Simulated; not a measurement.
# F₂H₄N₂Sn: single points with varied inputs

Aim: run F₂H₄N₂Sn under a spread of inputs, and see what each costs and gives.

The runs use an electronic-structure code, Gaussian basis; the settings change from run to run.

### Step 1. The relaxed structure

An earlier PBE0-D4 in a triple-zeta def2 set relaxation fixed the geometry. Sn takes a core potential in def2 sets; no spin-orbit term is included.

SMILES `[NH2][Sn]([NH2])([F])[F]`, 9 atoms, charge 0, spin multiplicity 1.

Atoms are counted from 1 here; the program's logs count them from 0.

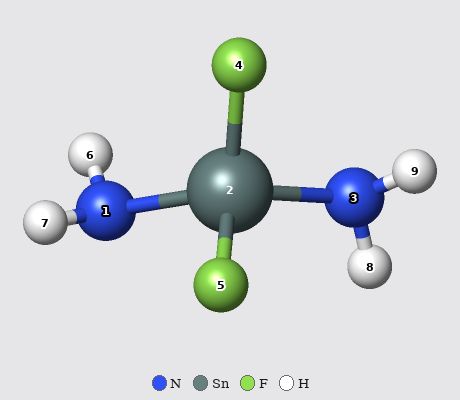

The structure; nitrogen blue, tin teal, fluorine green, hydrogen white; atoms are numbered from 1 in the order of the file.

### Step 2. revPBE/def2-TZVPD

This run has multiplicity 3, restricted open-shell orbitals, high accuracy.

File in.yaml:

```yaml
crystal:
  periodic: [false, false, false]
  atoms:
    - {symbol: N, position_ang: [-1.307937, 1.120167, -0.425315]}
    - {symbol: Sn, position_ang: [0.318420, -0.017998, -0.326898]}
    - {symbol: N, position_ang: [0.456392, -1.092942, 1.339159]}
    - {symbol: F, position_ang: [0.501041, -1.299560, -1.733915]}
    - {symbol: F, position_ang: [1.764284, 1.194410, -0.634884]}
    - {symbol: H, position_ang: [-2.169039, 0.597853, -0.522268]}
    - {symbol: H, position_ang: [-1.259595, 1.809219, -1.164887]}
    - {symbol: H, position_ang: [0.622883, -0.541272, 2.170826]}
    - {symbol: H, position_ang: [1.161950, -1.816078, 1.281084]}
basis:
  gaussian: {orbitals: def2-TZVPD}
magnetization: {spin_polarized: false, initial_magnetization: 2}
hamiltonian: {xc: {name: revPBE}}
accuracy: high
output: {forces: true}
```

Run with:

```bash
$ dft run in.yaml --threads 4 --pin off --events-out ev --progress --plain --max-ram 10444MiB
```

Log:

```text
Functional definition: revPBE
  name "revPBE"
  cite "Zhang & Yang, Phys. Rev. Lett. 80, 890 (1998) doi:10.1103/PhysRevLett.80.890"
  cite "Perdew, Burke & Ernzerhof, Phys. Rev. Lett. 77, 3865 (1996) doi:10.1103/PhysRevLett.77.3865"
  parameter kappa = 1.245
  parameter beta = 0.06672455060314922
  exchange = pbe_x(kappa = kappa, mu = beta*pi^2/3)
  correlation = pbe_c(beta = beta)
4199 factors; integrals over basis functions are off by at most 4.8e-9 eV
mean field evaluation 1: about -14294.7880 eV, gradient 9.4e1 eV
mean field evaluation 2: about -14294.7851 eV, gradient 9.4e1 eV
mean field evaluation 4: about -14307.2653 eV, gradient 3.3e1 eV
mean field evaluation 8: about -14308.4278 eV, gradient 2.4e1 eV
mean field evaluation 16: about -14310.7816 eV, gradient 2.3e-3 eV
mean field evaluation 32: about -14145.7184 eV, gradient 2.2e2 eV
mean field evaluation 64: about -14310.6667 eV, gradient 2.5e-5 eV
mean field evaluation 96: about -14307.6246 eV, gradient 6.7e0 eV
mean field -14310.78159080 eV, -525.9115232656 hartree, gradient 8.2e-8 eV, S^2 2.000000; 8 other end points of the search recorded, 0 dependent functions left out
the calculation of the forces begins
reference -14310.78159811 eV, -525.9115235345 hartree; 30, 28 occupied and 216, 218 virtual orbitals, 4199 factors
Total energy: -14310.78159811 eV, -525.9115235345 hartree
Atom 0 at    -1.307937     1.120167    -0.425315 Å, force    -1.833361     1.230652    -0.238714 eV/Å
Atom 1 at     0.318420    -0.017998    -0.326898 Å, force     0.871933    -0.037270    -0.917883 eV/Å
Atom 2 at     0.456392    -1.092942     1.339159 Å, force     0.286199    -1.163964     1.868465 eV/Å
Atom 3 at     0.501041    -1.299560    -1.733915 Å, force     0.054615    -1.403345    -1.442614 eV/Å
Atom 4 at     1.764284     1.194410    -0.634884 Å, force     1.493195     1.337539    -0.187137 eV/Å
Atom 5 at    -2.169039     0.597853    -0.522268 Å, force    -0.995842    -0.157191     0.139948 eV/Å
Atom 6 at    -1.259595     1.809219    -1.164887 Å, force    -0.171615     0.896892    -0.404152 eV/Å
Atom 7 at     0.622883    -0.541272     2.170826 Å, force    -0.078845     0.203152     0.994076 eV/Å
Atom 8 at     1.161950    -1.816078     1.281084 Å, force     0.373720    -0.906465     0.188012 eV/Å
Dipole moment:    -0.566154     0.023667     0.596118 e Å
```

Run time: 41 s. Hardware: 4 threads of Arm Neoverse V1, shared host; peak memory 1.9 GiB.

Largest force 2.221 eV/Å, dipole 3.95 D.

### Step 3. BHLYP/def2-mTZVP

This run has unrestricted orbitals, atoms shaken by 0.08 Å, a grid of angular degree 23, D4 dispersion.

File in.yaml:

```yaml
crystal:
  periodic: [false, false, false]
  atoms:
    - {symbol: N, position_ang: [-1.285887, 1.098675, -0.467370]}
    - {symbol: Sn, position_ang: [0.366177, 0.114076, -0.247837]}
    - {symbol: N, position_ang: [0.481699, -1.148034, 1.305206]}
    - {symbol: F, position_ang: [0.412728, -1.294460, -1.872204]}
    - {symbol: F, position_ang: [1.800424, 1.229243, -0.678610]}
    - {symbol: H, position_ang: [-2.156998, 0.515375, -0.539141]}
    - {symbol: H, position_ang: [-1.357184, 1.841970, -1.296725]}
    - {symbol: H, position_ang: [0.644157, -0.428907, 2.091778]}
    - {symbol: H, position_ang: [1.097123, -1.860547, 1.314620]}
basis:
  gaussian: {orbitals: def2-mTZVP, final_grid: {core_spheres: 8, valence_spheres: 7, degree: 23}}
magnetization: {spin_polarized: true, initial_magnetization: 0}
hamiltonian: {xc: {name: BHLYP}, dispersion: d4}
```

Launched as before.

Log:

```text
Functional definition: BHLYP
  name "BHLYP"
  cite "Becke, J. Chem. Phys. 98, 1372 (1993) doi:10.1063/1.464304"
  cite "Becke, Phys. Rev. A 38, 3098 (1988) doi:10.1103/PhysRevA.38.3098"
  cite "Lee, Yang & Parr, Phys. Rev. B 37, 785 (1988) doi:10.1103/PhysRevB.37.785"
  parameter a = 0.5
  exchange = (1 - a)*b88_x + a*exact_x
  correlation = lyp_c
1176 factors; integrals over basis functions are off by at most 1.1e-3 eV
mean field evaluation 1: about -14297.2492 eV, gradient 5.8e1 eV
mean field evaluation 2: about -14291.4837 eV, gradient 7.1e1 eV
mean field evaluation 4: about -14308.5961 eV, gradient 3.0e0 eV
mean field evaluation 8: about -14308.7013 eV, gradient 1.3e-1 eV
mean field evaluation 16: about -14308.7013 eV, gradient 1.0e-4 eV
mean field -14308.70133933 eV, -525.8350754343 hartree, gradient 1.7e-5 eV, S^2 0.000000; 0 other end points of the search recorded, 0 dependent functions left out
reference -14308.70153655 eV, -525.8350826820 hartree; 29, 29 occupied and 95, 95 virtual orbitals, 1176 factors
Total energy: -14308.93179862 eV, -525.8435446571 hartree
```

Wall time 1.9 s (4 threads of Arm Neoverse V1, shared host); peak memory 0.35 GiB.

⟨S²⟩ 0.000.

### Step 4. wB97X-V/ANO-RCC-VTZP

This run has unrestricted orbitals, coordinates scaled by 1.12.

File in.yaml:

```yaml
crystal:
  periodic: [false, false, false]
  atoms:
    - {symbol: N, position_ang: [-1.464889, 1.254587, -0.476353]}
    - {symbol: Sn, position_ang: [0.356631, -0.020157, -0.366126]}
    - {symbol: N, position_ang: [0.511159, -1.224095, 1.499859]}
    - {symbol: F, position_ang: [0.561166, -1.455507, -1.941985]}
    - {symbol: F, position_ang: [1.975998, 1.337739, -0.711070]}
    - {symbol: H, position_ang: [-2.429323, 0.669595, -0.584940]}
    - {symbol: H, position_ang: [-1.410747, 2.026325, -1.304673]}
    - {symbol: H, position_ang: [0.697629, -0.606224, 2.431325]}
    - {symbol: H, position_ang: [1.301384, -2.034007, 1.434814]}
basis:
  gaussian: {orbitals: ANO-RCC-VTZP}
magnetization: {spin_polarized: true, initial_magnetization: 0}
hamiltonian: {xc: {name: wB97X-V}}
```

Same command.

Log:

```text
Functional definition: wB97X-V
  name "wB97X-V"
  cite "Mardirossian & Head-Gordon, Phys. Chem. Chem. Phys. 16, 9904 (2014) doi:10.1039/C3CP54374A"
  cite "Becke, J. Chem. Phys. 107, 8554 (1997) doi:10.1063/1.475007"
  cite "Vydrov & Van Voorhis, J. Chem. Phys. 133, 244103 (2010) doi:10.1063/1.3521275"
  parameter omega = 0.3/bohr
  parameter cx = 0.167
  parameter cx1 = 0.603
  parameter cx2 = 1.194
  parameter css0 = 0.556
  parameter css1 = -0.257
  parameter cos0 = 1.219
  parameter cos1 = -1.850
  parameter b = 6.0
  parameter c = 0.01
  exchange = spin_sum(e_x_unif_sr(omega)*poly(b97_u_x, 1 - cx, cx1, cx2)) + cx*exact_x_sr(omega) + exact_x_lr(omega)
  correlation = spin_sum(e_c_pw_same_spin*poly(b97_u_same, css0, css1))
      + integral(e_c_pw_opposite_spin*poly(b97_u_opposite, cos0, cos1)) + vv10(b, c)
1876 factors; their error is unknown
372 factors; integrals over basis functions are off by at most 2.0e-5 eV
mean field evaluation 1: about -176540.2911 eV, gradient 5.2e1 eV
mean field evaluation 2: about -176535.9251 eV, gradient 6.7e1 eV
mean field evaluation 4: about -176549.9477 eV, gradient 2.6e0 eV
mean field evaluation 8: about -176549.9717 eV, gradient 4.1e-2 eV
mean field evaluation 16: about -176550.0866 eV, gradient 9.7e-4 eV
mean field -176550.08663693 eV, -6488.0960139605 hartree, gradient 4.8e-5 eV, S^2 0.000000; 0 other end points of the search recorded, 0 dependent functions left out
reference -176550.08663264 eV, -6488.0960138027 hartree; 43, 43 occupied and 201, 201 virtual orbitals, 1876 factors
Total energy: -176550.08663264 eV, -6488.0960138027 hartree
Relativity: scalar
```

It took 37 s on 4 threads of Arm Neoverse V1, shared host; peak memory 1.9 GiB.

⟨S²⟩ 0.000.

### Step 5. SVWN5/def2-TZVPD

File in.yaml:

```yaml
crystal:
  periodic: [false, false, false]
  atoms:
    - {symbol: N, position_ang: [-1.307937, 1.120167, -0.425315]}
    - {symbol: Sn, position_ang: [0.318420, -0.017998, -0.326898]}
    - {symbol: N, position_ang: [0.456392, -1.092942, 1.339159]}
    - {symbol: F, position_ang: [0.501041, -1.299560, -1.733915]}
    - {symbol: F, position_ang: [1.764284, 1.194410, -0.634884]}
    - {symbol: H, position_ang: [-2.169039, 0.597853, -0.522268]}
    - {symbol: H, position_ang: [-1.259595, 1.809219, -1.164887]}
    - {symbol: H, position_ang: [0.622883, -0.541272, 2.170826]}
    - {symbol: H, position_ang: [1.161950, -1.816078, 1.281084]}
basis:
  gaussian: {orbitals: def2-TZVPD}
hamiltonian: {xc: {name: SVWN5}}
```

Launched as before.

Log:

```text
Functional definition: SVWN5
  name "SVWN5"
  cite "Dirac, Proc. Camb. Phil. Soc. 26, 376 (1930) doi:10.1017/S0305004100016108"
  cite "Slater, Phys. Rev. 81, 385 (1951) doi:10.1103/PhysRev.81.385"
  cite "Vosko, Wilk & Nusair, Can. J. Phys. 58, 1200 (1980) doi:10.1139/p80-159"
  exchange = slater_x
  correlation = vwn5_c
1360 factors; their error is unknown
mean field evaluation 1: about -14226.2115 eV, gradient 1.1e2 eV
mean field evaluation 2: about -14137.4446 eV, gradient 2.1e2 eV
mean field evaluation 4: about -14246.7449 eV, gradient 3.8e1 eV
mean field evaluation 8: about -14248.8243 eV, gradient 1.3e-1 eV
mean field evaluation 16: about -14248.8056 eV, gradient 3.8e-4 eV
mean field -14248.80555938 eV, -523.6339461200 hartree, gradient 4.8e-5 eV, S^2 0.000000; 0 other end points of the search recorded, 0 dependent functions left out
reference -14248.80562090 eV, -523.6339483808 hartree; 29, 29 occupied and 217, 217 virtual orbitals, 1360 factors
Total energy: -14248.80562090 eV, -523.6339483808 hartree
```

Wall time 1.5 s (4 threads of Arm Neoverse V1, shared host); peak memory 0.33 GiB.

### Step 6. wB97X/def2-mTZVP

in.yaml, as its differences from that of step 5:

```diff
@@ -13,3 +13,4 @@
 basis:
-  gaussian: {orbitals: def2-TZVPD}
-hamiltonian: {xc: {name: SVWN5}}
+  gaussian: {orbitals: def2-mTZVP}
+hamiltonian: {xc: {name: wB97X}}
+output: {forces: true}
```

The command is unchanged.

Log:

```text
Functional definition: wB97X
  name "wB97X"
  cite "Chai & Head-Gordon, J. Chem. Phys. 128, 084106 (2008) doi:10.1063/1.2834918"
  cite "Becke, J. Chem. Phys. 107, 8554 (1997) doi:10.1063/1.475007"
  parameter omega = 0.3/bohr
  parameter cx = 0.157706
  parameter cx1 = 0.726479
  parameter cx2 = 1.04760
  parameter cx3 = -5.70635
  parameter cx4 = 13.2794
  parameter css1 = -4.33879
  parameter css2 = 18.2308
  parameter css3 = -31.7430
  parameter css4 = 17.2901
  parameter cos1 = 2.37031
  parameter cos2 = -11.3995
  parameter cos3 = 6.58405
  parameter cos4 = -3.78132
  # The coefficients of nought are those of the uniform gas.
  exchange = spin_sum(e_x_unif_sr(omega)*poly(b97_u_x, 1 - cx, cx1, cx2, cx3, cx4)) + cx*exact_x_sr(omega)
      + exact_x_lr(omega)
  correlation = spin_sum(e_c_pw_same_spin*poly(b97_u_same, 1, css1, css2, css3, css4))
      + integral(e_c_pw_opposite_spin*poly(b97_u_opposite, 1, cos1, cos2, cos3, cos4))
1176 factors; integrals over basis functions are off by at most 1.2e-3 eV
293 factors; integrals over basis functions are off by at most 5.2e-6 eV
mean field evaluation 1: about -14304.2857 eV, gradient 8.0e1 eV
mean field evaluation 2: about -14303.4540 eV, gradient 8.6e1 eV
mean field evaluation 4: about -14314.9051 eV, gradient 2.9e0 eV
mean field evaluation 8: about -14315.0003 eV, gradient 1.6e-1 eV
mean field evaluation 16: about -14315.0004 eV, gradient 6.8e-5 eV
mean field -14315.00038292 eV, -526.0665610166 hartree, gradient 6.8e-5 eV, S^2 0.000000; 0 other end points of the search recorded, 0 dependent functions left out
the calculation of the forces begins
reference -14315.00034371 eV, -526.0665595758 hartree; 29, 29 occupied and 95, 95 virtual orbitals, 1176 factors
Total energy: -14315.00034371 eV, -526.0665595758 hartree
Atom 0 at    -1.307937     1.120167    -0.425315 Å, force    -0.017600     0.002896    -0.044264 eV/Å
Atom 1 at     0.318420    -0.017998    -0.326898 Å, force    -0.348116     0.014743     0.366658 eV/Å
Atom 2 at     0.456392    -1.092942     1.339159 Å, force     0.045055    -0.004086     0.015485 eV/Å
Atom 3 at     0.501041    -1.299560    -1.733915 Å, force     0.065351    -0.337156    -0.370095 eV/Å
Atom 4 at     1.764284     1.194410    -0.634884 Å, force     0.379735     0.318412    -0.098484 eV/Å
Atom 5 at    -2.169039     0.597853    -0.522268 Å, force    -0.072177     0.043630    -0.003425 eV/Å
Atom 6 at    -1.259595     1.809219    -1.164887 Å, force    -0.063183     0.057532    -0.004538 eV/Å
Atom 7 at     0.622883    -0.541272     2.170826 Å, force     0.005281    -0.040967     0.073408 eV/Å
Atom 8 at     1.161950    -1.816078     1.281084 Å, force     0.005653    -0.055003     0.065256 eV/Å
Dipole moment:    -0.343425     0.013983     0.361458 e Å
```

It took 4.4 s on 4 threads of Arm Neoverse V1, shared host; peak memory 0.36 GiB.

Largest force 0.506 eV/Å, dipole 2.40 D.

(Continued in part 2 of 2.)
